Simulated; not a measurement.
# Ge: a two-dimensional strain map, part 3 of 3

The task, for Ge: strain the cell in the xy plane and along z independently.

DFT PBEsol, scalar-relativistic, plane waves, PAW. Earlier steps stand in the parts before.

### 21 Point p = 0.025, q = 0.050

The input, input.yaml:

```yaml
crystal:
  lattice:
    - [1.432077725, -2.6655289, 0.0]
    - [1.432077725, 2.6655289, 0.0]
    - [0.0, 0.0, 2.83314255]
  atoms:
    - { symbol: Ge, position: [0.5, 0.5, 0.0] }
basis:
  ecutwfc: 420
kpoints:
  mp_grid: { grid: [20, 20, 18] }
hamiltonian:
  xc: pbesol
scf:
  occupations: { method: gaussian, width: 0.15 }
output:
  forces: true
  stress: true
  eigenvalues: true
```

Run with:

```console
> dft run input.yaml --threads 1 --pin off --max-ram 2560MiB --backend cpu --events-out ev --progress --plain --runs-dir out
```

Output, shortened:

```text
[...]
SCF converged after 6 iterations
Free energy (F): -4253.212052 eV
[...]
E sigma→0 (E₀):  -4253.209477 eV
Entropy (-TS):   -0.005151 eV (-5.151 meV/atom)
Fermi energy:    8.851188 eV
[...]
--- Forces (eV/Å), atoms counted from 1 ---
  atom   1  Ge     0.00000000     0.00000000     0.00000000
[...]
--- Stress (GPa, compression-positive) ---
       -7.107630       0.000000       0.000000
        0.000000      -8.000791       0.000000
        0.000000       0.000000     -10.369053
  P = ⅓ Tr σ = -8.4925 GPa (-84.925 kbar)
--- Band table (eV; the first three rows and the last of 1110) ---
  k-point 0: bands = ["-15.7860", "-15.7542", "-15.7137", "-15.6393", "-15.6232", "-3.2580", "14.4386", "15.6391", "17.0216", "18.2035", "20.8215"]
[...]
```

It took 27 s on 1 thread of Intel Xeon at 2.50GHz (Skylake/Cascade Lake), shared host; peak memory 0.56 GiB.

### 22 Point p = 0.050, q = -0.025

input.yaml: that of step 21 with these lines changed.

```diff
@@ -2,5 +2,5 @@
   lattice:
-    - [1.432077725, -2.6655289, 0.0]
-    - [1.432077725, 2.6655289, 0.0]
-    - [0.0, 0.0, 2.83314255]
+    - [1.46700645, -2.7305418, 0.0]
+    - [1.46700645, 2.7305418, 0.0]
+    - [0.0, 0.0, 2.630775225]
   atoms:
@@ -19 +19,5 @@
   eigenvalues: true
+  write_density: true
+  write_potential: true
+  elf: true
+  volumetric_format: npy
```

Run with:

```console
> dft run input.yaml --threads 1 --pin off --max-ram 2560MiB --backend cpu --events-out ev --progress --plain --runs-dir out
```

Output, shortened:

```text
[...]
SCF converged after 6 iterations
Free energy (F): -4253.211505 eV
[...]
E sigma→0 (E₀):  -4253.208646 eV
Entropy (-TS):   -0.005719 eV (-5.719 meV/atom)
Fermi energy:    9.223028 eV
[...]
--- Forces (eV/Å), atoms counted from 1 ---
  atom   1  Ge     0.00000000     0.00000000     0.00000000
[...]
--- Stress (GPa, compression-positive) ---
       -9.693938      -0.000000       0.000000
       -0.000000     -10.660343      -0.000000
        0.000000      -0.000000      -0.675739
  P = ⅓ Tr σ = -7.0100 GPa (-70.100 kbar)
--- Band table (eV; the first three rows and the last of 1110) ---
  k-point 0: bands = ["-15.5154", "-15.4212", "-15.3875", "-15.2922", "-15.2762", "-3.1190", "14.8534", "16.1122", "17.3279", "19.3404", "20.9582"]
[...]
```

Run time: 42 s. Hardware: 1 thread of Intel Xeon at 2.50GHz (Skylake/Cascade Lake), shared host; peak memory 0.54 GiB.

Axes a, b and c in the maps are those of this run's conventional cell (a, b, c = 2.934, 5.461, 2.631 Å).

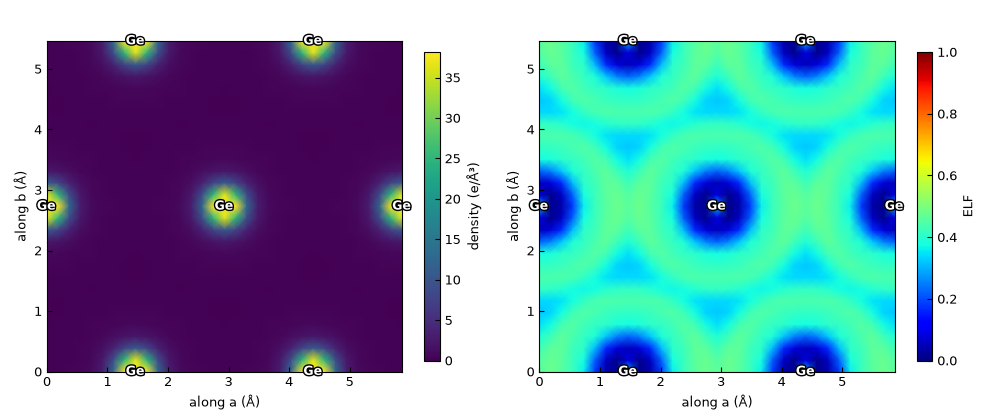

Density (left) and ELF (right) in a lattice plane of the grid's cell (edges 2.93 and 5.46 Å, at 0.000 of the third edge), which holds Ge. Only atoms in the plane are labelled; the density scale stops at 38.16 e/Å³. Both are smooth fields of the valence electrons: close to the nuclei they are not physical.

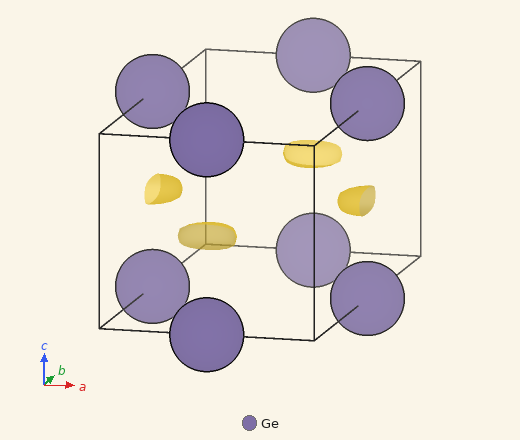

Surface of ELF = 0.59, drawn in one cell.

Outside the cores ELF peaks at 0.65 on the Ge–Ge line, 1.3 Å from Ge.

### 23 Point p = 0.050, q = 0.025

input.yaml: that of step 22 with these lines changed.

```diff
@@ -4,3 +4,3 @@
     - [1.46700645, 2.7305418, 0.0]
-    - [0.0, 0.0, 2.630775225]
+    - [0.0, 0.0, 2.765686775]
   atoms:
@@ -19,5 +19 @@
   eigenvalues: true
-  write_density: true
-  write_potential: true
-  elf: true
-  volumetric_format: npy
```

Run with:

```console
> dft run input.yaml --threads 1 --pin off --max-ram 2560MiB --backend cpu --events-out ev --progress --plain --runs-dir out
```

Output, shortened:

```text
[...]
SCF converged after 6 iterations
Free energy (F): -4253.182231 eV
[...]
E sigma→0 (E₀):  -4253.179387 eV
Entropy (-TS):   -0.005687 eV (-5.687 meV/atom)
Fermi energy:    8.527449 eV
[...]
--- Forces (eV/Å), atoms counted from 1 ---
  atom   1  Ge    -0.00000000     0.00000000     0.00000000
[...]
--- Stress (GPa, compression-positive) ---
      -10.014482       0.000000       0.000000
        0.000000     -10.435087       0.000000
        0.000000       0.000000      -7.462378
  P = ⅓ Tr σ = -9.3040 GPa (-93.040 kbar)
--- Band table (eV; the first three rows and the last of 1110) ---
  k-point 0: bands = ["-16.1108", "-16.0644", "-16.0311", "-15.9543", "-15.9392", "-3.3933", "14.5500", "15.1035", "15.8155", "18.4737", "19.9922"]
[...]
```

Run time: 31 s. Hardware: 1 thread of Intel Xeon at 2.50GHz (Skylake/Cascade Lake), shared host; peak memory 0.56 GiB.

### 24 At p = -0.025, q = -0.025

input.yaml: that of step 23 with these lines changed.

```diff
@@ -2,5 +2,5 @@
   lattice:
-    - [1.46700645, -2.7305418, 0.0]
-    - [1.46700645, 2.7305418, 0.0]
-    - [0.0, 0.0, 2.765686775]
+    - [1.362220275, -2.5355031, 0.0]
+    - [1.362220275, 2.5355031, 0.0]
+    - [0.0, 0.0, 2.630775225]
   atoms:
```

Run with:

```console
> dft run input.yaml --threads 1 --pin off --max-ram 2560MiB --backend cpu --events-out ev --progress --plain --runs-dir out
```

Output, shortened:

```text
[...]
SCF converged after 6 iterations
Free energy (F): -4253.312429 eV
[...]
E sigma→0 (E₀):  -4253.310173 eV
Entropy (-TS):   -0.004512 eV (-4.512 meV/atom)
Fermi energy:    11.406327 eV
[...]
--- Forces (eV/Å), atoms counted from 1 ---
  atom   1  Ge    -0.00000000     0.00000000    -0.00000000
[...]
--- Stress (GPa, compression-positive) ---
        2.585109      -0.000000       0.000000
       -0.000000      -0.137312      -0.000000
        0.000000      -0.000000       1.216833
  P = ⅓ Tr σ = 1.2215 GPa (12.215 kbar)
--- Band table (eV; the first three rows and the last of 1110) ---
  k-point 0: bands = ["-13.4110", "-13.3258", "-13.2632", "-13.1402", "-13.1221", "-2.1372", "18.4379", "19.0464", "20.6841", "21.8043", "24.2864"]
[...]
```

Wall time 26 s (1 thread of Intel Xeon at 2.50GHz (Skylake/Cascade Lake), shared host); peak memory 0.53 GiB.

### 25 At p = -0.025, q = 0.025

input.yaml: that of step 24 with these lines changed.

```diff
@@ -4,3 +4,3 @@
     - [1.362220275, 2.5355031, 0.0]
-    - [0.0, 0.0, 2.630775225]
+    - [0.0, 0.0, 2.765686775]
   atoms:
@@ -19 +19,5 @@
   eigenvalues: true
+  write_density: true
+  write_potential: true
+  elf: true
+  volumetric_format: npy
```

Run with:

```console
> dft run input.yaml --threads 1 --pin off --max-ram 2560MiB --backend cpu --events-out ev --progress --plain --runs-dir out
```

Output, shortened:

```text
Warning: RAYON_NUM_THREADS=1 ignored (pool sized by the plan → 1); use --threads N
[...]
[... 3 set-up lines as earlier in the session ...]
[...]
Crystal: 1 atoms, lattice volume = 19.105 Å³
Basis set: ecut = 420 eV, 389 PW (Γ), exchange–correlation on 40×40×40 points (8 copies of the dense FFT grid, shifted against one another)
[...]
Fermi energy:    10.600433 eV
[...]
--- Forces (eV/Å), atoms counted from 1 ---
  atom   1  Ge     0.00000000     0.00000000     0.00000000
[...]
--- Stress (GPa, compression-positive) ---
        1.687350       0.000000       0.000000
        0.000000      -0.788241       0.000000
        0.000000       0.000000      -7.381386
  P = ⅓ Tr σ = -2.1608 GPa (-21.608 kbar)
--- Band table (eV; the first three rows and the last of 1110) ---
  k-point 0: bands = ["-14.1117", "-14.0692", "-14.0087", "-13.9042", "-13.8856", "-2.4998", "16.1380", "18.6588", "19.9184", "20.3072", "23.7143"]
[...]
```

Wall time 36 s (1 thread of Intel Xeon at 2.50GHz (Skylake/Cascade Lake), shared host); peak memory 0.52 GiB.

Axes a, b and c in the maps are those of this run's conventional cell (a, b, c = 2.724, 5.071, 2.766 Å).

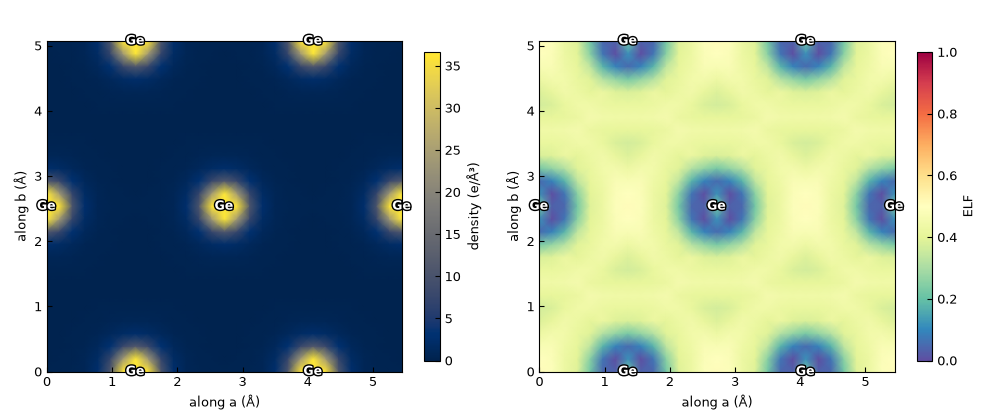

Density (left) and ELF (right) in a lattice plane of the grid's cell (edges 2.72 and 5.07 Å, at 0.000 of the third edge), which holds Ge. Only atoms in the plane are labelled; the density scale stops at 36.63 e/Å³. Both are smooth fields of the valence electrons: close to the nuclei they are not physical.

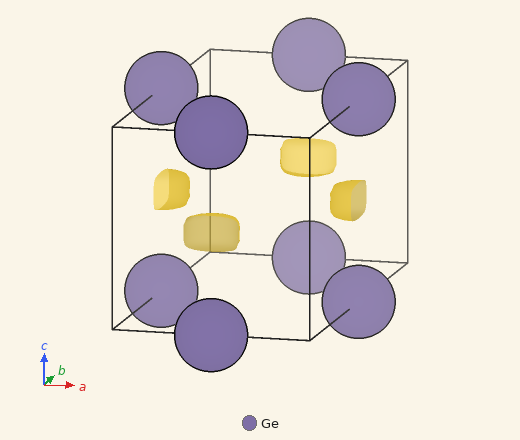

Surface of ELF = 0.56, drawn in one cell.

The highest ELF values outside the cores: 0.62 on the Ge–Ge line, 1.4 Å from Ge.

### 26 p = 0.025, q = -0.025

The input, input.yaml:

```yaml
crystal:
  lattice:
    - [1.432077725, -2.6655289, 0.0]
    - [1.432077725, 2.6655289, 0.0]
    - [0.0, 0.0, 2.630775225]
  atoms:
    - { symbol: Ge, position: [0.5, 0.5, 0.0] }
basis:
  ecutwfc: 420
kpoints:
  mp_grid: { grid: [20, 20, 18] }
hamiltonian:
  xc: pbesol
scf:
  occupations: { method: gaussian, width: 0.15 }
output:
  forces: true
  stress: true
  eigenvalues: true
```

Run with:

```console
> dft run input.yaml --threads 1 --pin off --max-ram 2560MiB --backend cpu --events-out ev --progress --plain --runs-dir out
```

Output, shortened:

```text
Warning: RAYON_NUM_THREADS=1 ignored (pool sized by the plan → 1); use --threads N
[...]
[... 3 set-up lines as earlier in the session ...]
[...]
Crystal: 1 atoms, lattice volume = 20.085 Å³
Basis set: ecut = 420 eV, 393 PW (Γ), exchange–correlation on 48×48×36 points (8 copies of the dense FFT grid, shifted against one another)
[...]
Fermi energy:    9.891316 eV
[...]
--- Forces (eV/Å), atoms counted from 1 ---
  atom   1  Ge    -0.00000000     0.00000000     0.00000000
[...]
--- Stress (GPa, compression-positive) ---
       -7.004653       0.000000       0.000000
        0.000000      -8.300585       0.000000
        0.000000       0.000000      -0.052740
  P = ⅓ Tr σ = -5.1193 GPa (-51.193 kbar)
--- Band table (eV; the first three rows and the last of 1110) ---
  k-point 0: bands = ["-14.8546", "-14.7622", "-14.7207", "-14.6192", "-14.6029", "-2.8049", "16.1365", "17.5077", "17.6846", "20.3320", "21.9037"]
[...]
```

Wall time 28 s (1 thread of Intel Xeon at 2.50GHz (Skylake/Cascade Lake), shared host); peak memory 0.55 GiB.

### 27 p = 0.025, q = 0.025

input.yaml: that of step 26 with these lines changed.

```diff
@@ -4,3 +4,3 @@
     - [1.432077725, 2.6655289, 0.0]
-    - [0.0, 0.0, 2.630775225]
+    - [0.0, 0.0, 2.765686775]
   atoms:
```

Run with:

```console
> dft run input.yaml --threads 1 --pin off --max-ram 2560MiB --backend cpu --events-out ev --progress --plain --runs-dir out
```

Output, shortened:

```text
[...]
SCF converged after 6 iterations
Free energy (F): -4253.241247 eV
[...]
E sigma→0 (E₀):  -4253.238735 eV
Entropy (-TS):   -0.005024 eV (-5.024 meV/atom)
Fermi energy:    9.182437 eV
[...]
--- Forces (eV/Å), atoms counted from 1 ---
  atom   1  Ge     0.00000000     0.00000000     0.00000000
[...]
--- Stress (GPa, compression-positive) ---
       -7.253064       0.000000       0.000000
        0.000000      -8.165818       0.000000
        0.000000       0.000000      -7.616251
  P = ⅓ Tr σ = -7.6784 GPa (-76.784 kbar)
--- Band table (eV; the first three rows and the last of 1110) ---
  k-point 0: bands = ["-15.4810", "-15.4355", "-15.3946", "-15.3117", "-15.2956", "-3.1065", "15.4365", "15.8073", "17.1867", "19.0124", "21.0980"]
[...]
```

It took 29 s on 1 thread of Intel Xeon at 2.50GHz (Skylake/Cascade Lake), shared host; peak memory 0.56 GiB.

### 28 Results of the scan

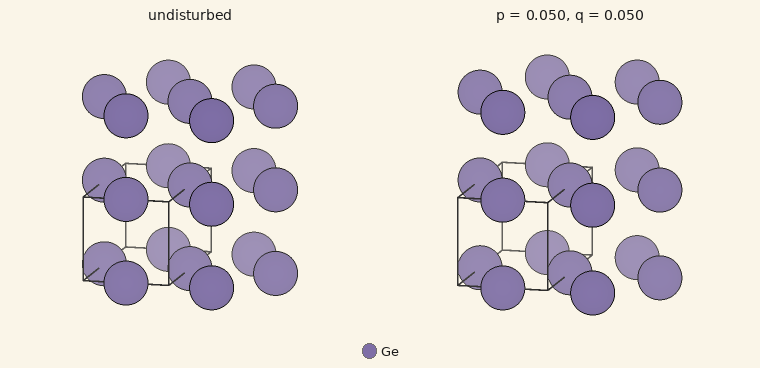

The undisturbed cell and the costliest point of the scan, at one scale, with neighbouring cells.

Energy above the undisturbed cell in meV/atom; points alike by symmetry are filled in, and a dash was not computed:

```csv
p \ q,-0.050,-0.025,0.000,0.025,0.050
-0.050,26.2,11.8,13.4,27.3,50.8
-0.025,-1.8,-14.5,-10.1,6.5,32.0
0.000,4.9,-5.3,0.0,18.7,46.5
0.025,38.3,30.6,37.6,56.7,85.8
0.050,91.3,86.4,95.3,115.7,145.1
```

Pressure in GPa:

| p \ q | -0.050 | -0.025 | 0.000 | 0.025 | 0.050 |
| --- | --- | --- | --- | --- | --- |
| -0.050 | 8.9 | 6.1 | 4.0 | 2.2 | 0.9 |
| -0.025 | 3.6 | 1.2 | -0.7 | -2.2 | -3.3 |
| 0.000 | -0.4 | -2.4 | -4.1 | -5.4 | -6.3 |
| 0.025 | -3.3 | -5.1 | -6.6 | -7.7 | -8.5 |
| 0.050 | -5.4 | -7.0 | -8.3 | -9.3 | -10.0 |

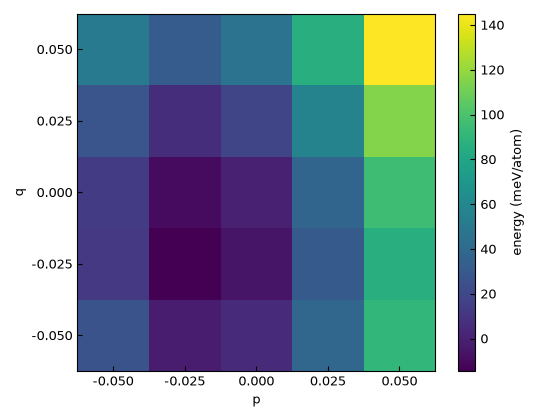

The energy map; blank cells were not computed.

### 29 Results

This closing draws on all 3 parts.

```
                         quantity                                      value
                    highest point  145.1 meV/atom at (p, q) = (0.050, 0.050)
lowest point away from the origin         -14.5 meV/atom at (-0.025, -0.025)
```

Of the points run, the lowest is (-0.025, -0.025), 14.5 meV/atom below the undisturbed cell, which was taken as given and not relaxed at this level. At |p| = |q| = 0.050, points where p and q have the same sign cost 85.6 meV/atom on average, those of opposite sign 71.0: stretching in the plane is cheaper with a contraction along z.
